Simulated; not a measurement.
# Relaxation around a Li vacancy in Li₆MgBr₈

A Li vacancy in Li₆MgBr₈, a crystal with space group Fm3̄m: neutral, in a supercell of 59 atoms whose total spin moment was set to 1 μB. The atoms were relaxed with PBEsol.

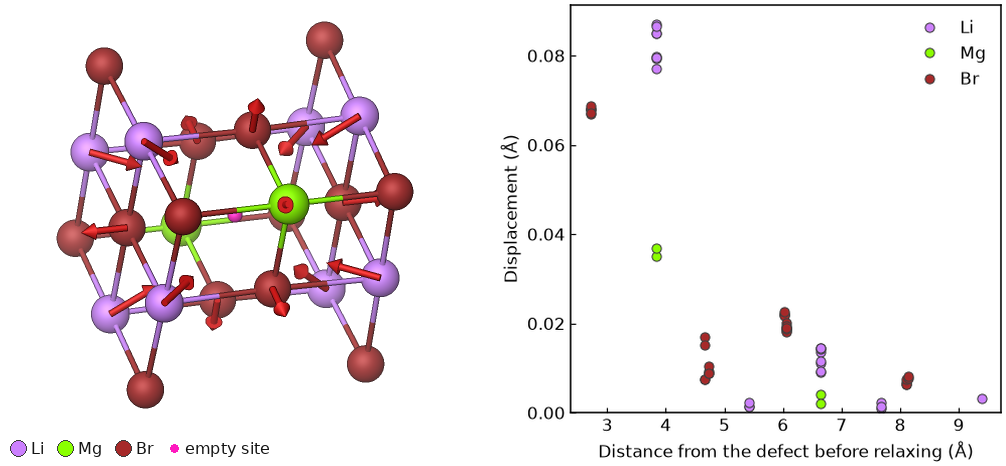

Left: the surroundings of the defect before relaxing, with arrows 17 times as long as the displacements. Right: how far each atom moves.

The nearest neighbours of the empty site are six Br. Their distance from it grows from 2.71 to 2.78 Å on average. The largest displacement is 0.09 Å; beyond 5.4 Å, half the shortest distance between a defect and its periodic image, no atom moves by more than 0.03 Å.

The run (relaxation of atoms, PBEsol, spin-polarised, Li23Mg4Br32, 59 atoms, k-mesh 1×1×1, cutoff 420 eV) took 2.5 min on 4 threads of Arm Neoverse V2, shared host.
